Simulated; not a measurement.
# Settings and their price: I-43d (COD entry) Si3N4, size series (28 atoms)

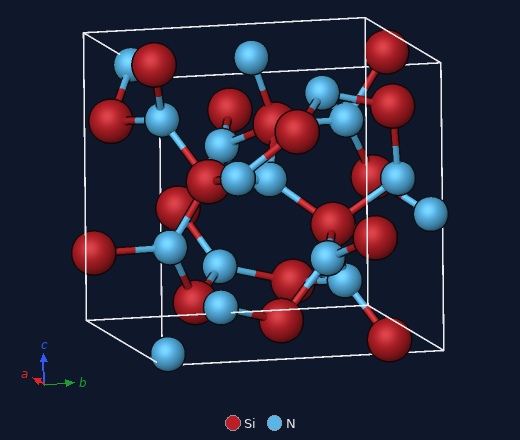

The cell (silicon red, nitrogen blue). Bonds to atoms that aren't drawn are left out. Some periodic images of atoms are drawn too.

The cell holds 28 atoms: 12 Si and 16 N. Cell: a = 6.475 Å, b = 6.475 Å, c = 6.475 Å, α = 90.0°, β = 90.0°, γ = 90.0°. It derives from Si3N4 (I-43d, COD entry), repeated 1×1×1. I-43d (COD entry) Si3N4 (cell 6.475, 6.475, 6.475, 90, 90, 90), 1 x 1 x 1 conventional cells; every coordinate displaced by a Gaussian of 0.03 Å.

Geometry: as built.

Reference run: Kohn-Sham DFT, PBE, PAW (set soft_2), plane waves, cutoff 420 eV, k-mesh 4×4×4, fixed occupations.

| Item | Value |
| --- | --- |
| r.m.s. force component | 0.9599 eV/Å |
| pressure | 2.752 GPa |
| gap (highest filled to lowest empty level) | 3.746 eV |
| SCF cycles | 6 |
| time | 29 s on 4 threads of Arm Neoverse V2, shared host |

**Question.** The cell is repeated and solved at Γ. How do error, time and memory go?
- plane waves, 28 atoms (1×1×1)
- support functions, 28 atoms (1×1×1)
- plane waves, 224 atoms (2×2×2)
- support functions, 224 atoms (2×2×2)

Differences are against the typed cell on a 4×4×4 mesh, which samples like Γ on 1792 atoms (r.m.s. force component 0.960 eV/Å, gap 3.75 eV). Every repeated cell is solved at Γ, and forces are averaged over the copies of each atom. Hardware: 4 threads of Arm Neoverse V2, shared host.

```csv
atoms,repeats,basis,"Δ force, r.m.s. (meV/Å)",Δ energy (meV/atom),less plane waves of the same size (meV/atom),gap (eV),spread among copies (meV/Å),SCF cycles,time,host memory (GiB)
28,1×1×1,plane waves,213,99.6,-,4.31,-,7,0.7 s,0.35
28,1×1×1,support functions,213,97.0,-2.6,4.31,-,11,19 s,1.1
224,2×2×2,plane waves,2.54,0.499,-,3.75,0,7,39 s,3.7
224,2×2×2,support functions,2.67,-2.42,-2.9,3.75,0,9,2.6 min,6.2
```

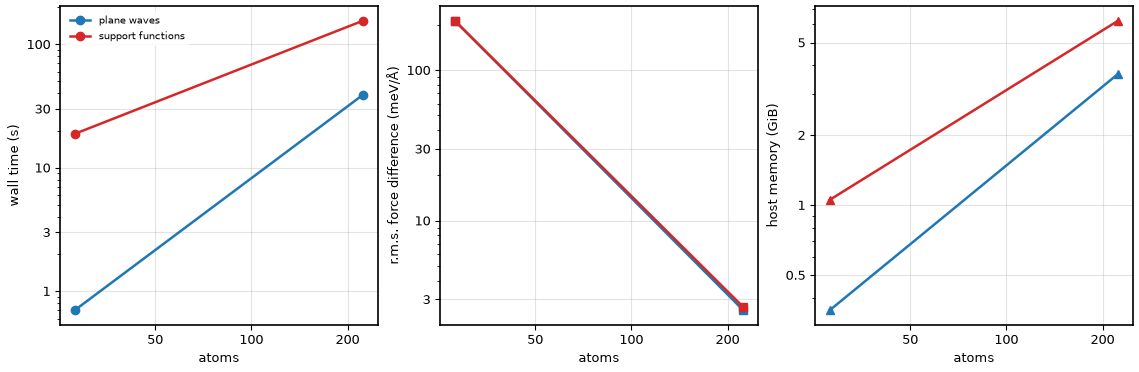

Time, error and memory against the number of atoms.

Repeating the cell at Γ samples more k-points: in plane waves the energy difference from the dense mesh goes from 99.6 meV/atom at 28 atoms to 0.499 at 224, and the force difference from 213 to 2.5 meV/Å; the gap goes from 4.31 to 3.75 eV. At equal size the support functions lie 2.6 to 2.9 meV/atom below plane waves, likely because their grid holds more waves than 420 eV; no run tests this. At the largest size the support functions' forces differ from the reference by 0.28 % of the r.m.s. force, which holds the difference of sampling between the two as well as that of the basis.

[Logs are printed without paths, hosts, clocks, repeated set-up lines and the standing remarks that a program may print on its own settings, such as how far it seeks lower states.]

[Hosts, paths, dates, database ids (printed as entryN), source tags and the programs' standing remarks are cut or masked in the printed files.]
